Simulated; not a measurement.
# Ga₂Se₃: single-point calculation

System: Ga₂Se₃, multiplicity 3.
Method: UHF/STO-3G.

The geometry comes from this level: r2SCAN-D4/def2-SVP.

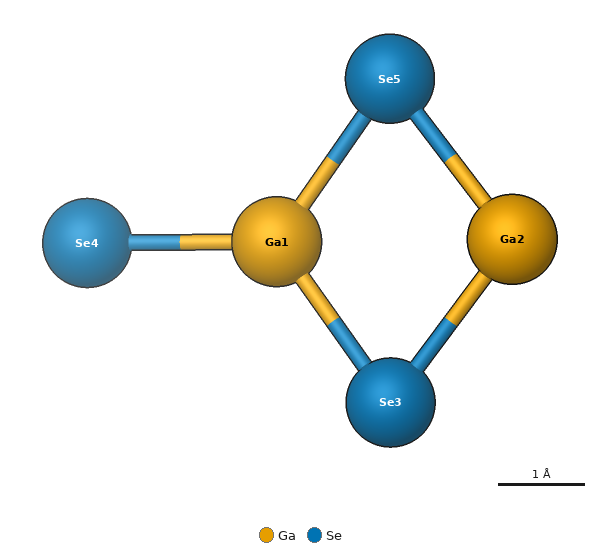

The structure (ball-and-stick view, seen at a tilt; atoms are numbered from 1 in the order of the input). Sticks mark near contacts. Bond lengths as drawn: Ga–Se 2.29 to 2.41 Å.

The input:
```yaml
crystal:
  periodic: [false, false, false]
  atoms:
    - {symbol: Ga, position_ang: [-0.651477, -0.118628, -0.012037]}
    - {symbol: Ga, position_ang: [2.155251, 0.388792, 0.036791]}
    - {symbol: Se, position_ang: [1.041229, -1.742686, -0.118137]}
    - {symbol: Se, position_ang: [-2.906812, -0.521029, -0.042589]}
    - {symbol: Se, position_ang: [0.361808, 1.993561, 0.135980]}
basis:
  gaussian: {orbitals: STO-3G}
magnetization: {spin_polarized: true, initial_magnetization: 2}
hamiltonian: {xc: hf}
scf: {omitted_lower_state_checks: [starts]}
output: {orbitals: {seedname: orbitals}}
```

Machine: 4 threads of Arm Neoverse V1, 23 GiB of memory available, shared host.

Launch command:
```bash
dft run in.yaml --threads 4 --pin off --events-out ev --progress --plain --max-ram 4787MiB
```

Log:
```
Functional definition: HF
  name "HF"
  cite "Fock, Z. Phys. 61, 126 (1930) doi:10.1007/BF01340294"
  parent pbe
  exchange = exact_x
  correlation = 0
these checks for a lower state are left out or cut short: starts
900 factors; integrals over basis functions are off by at most 7.3e-5 eV
mean field evaluation 1: about -297206.4062 eV, gradient 3.9e1 eV
mean field evaluation 2: about -297206.4283 eV, gradient 3.9e1 eV
mean field evaluation 4: about -297219.5706 eV, gradient 8.1e0 eV
mean field evaluation 8: about -297223.8472 eV, gradient 5.3e0 eV
mean field evaluation 16: about -297225.2111 eV, gradient 1.5e-1 eV
mean field evaluation 32: about -297225.7160 eV, gradient 1.4e-2 eV
mean field -297225.71244947 eV, -10922.8434656942 hartree, gradient 6.3e-6 eV, S^2 2.816685; 0 other end points of the search recorded, 0 dependent functions left out
reference -297225.71244947 eV, -10922.8434656942 hartree; 83, 81 occupied and 7, 9 virtual orbitals, 900 factors
Total energy: -297225.71244947 eV, -10922.8434656942 hartree
Checks for a lower state left out: starts
```

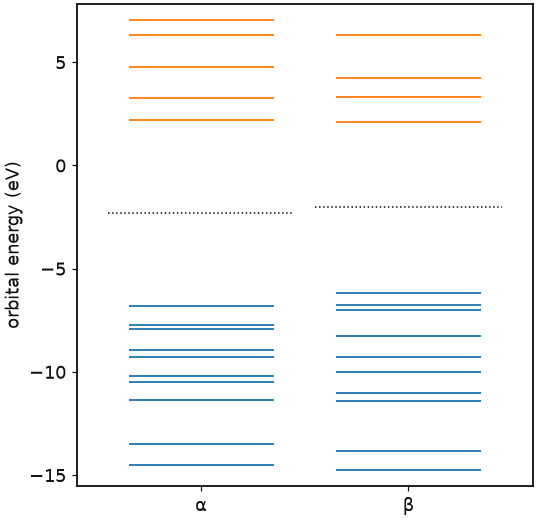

Orbital energies near the frontier for α and β spins; the dotted line parts filled from empty levels, and levels within 0.02 eV of each other stand side by side. α: highest filled −6.83 eV, lowest empty 2.21 eV, 9.04 eV apart; β: highest filled −6.20 eV, lowest empty 2.12 eV, 8.32 eV apart.

Summary:

- outcome: converged
- total energy: −297225.7124 eV
- ⟨S²⟩: 2.817
- SCF solution under orbital rotations: stable
- HOMO (either spin): −6.20 eV
- LUMO (either spin): 2.12 eV
- wall time: 19 s (CPU time 72 s)
- peak memory: 0.92 GiB

⟨S²⟩ is 2.82 against 2.00 for a pure state: the solution is spin-contaminated.
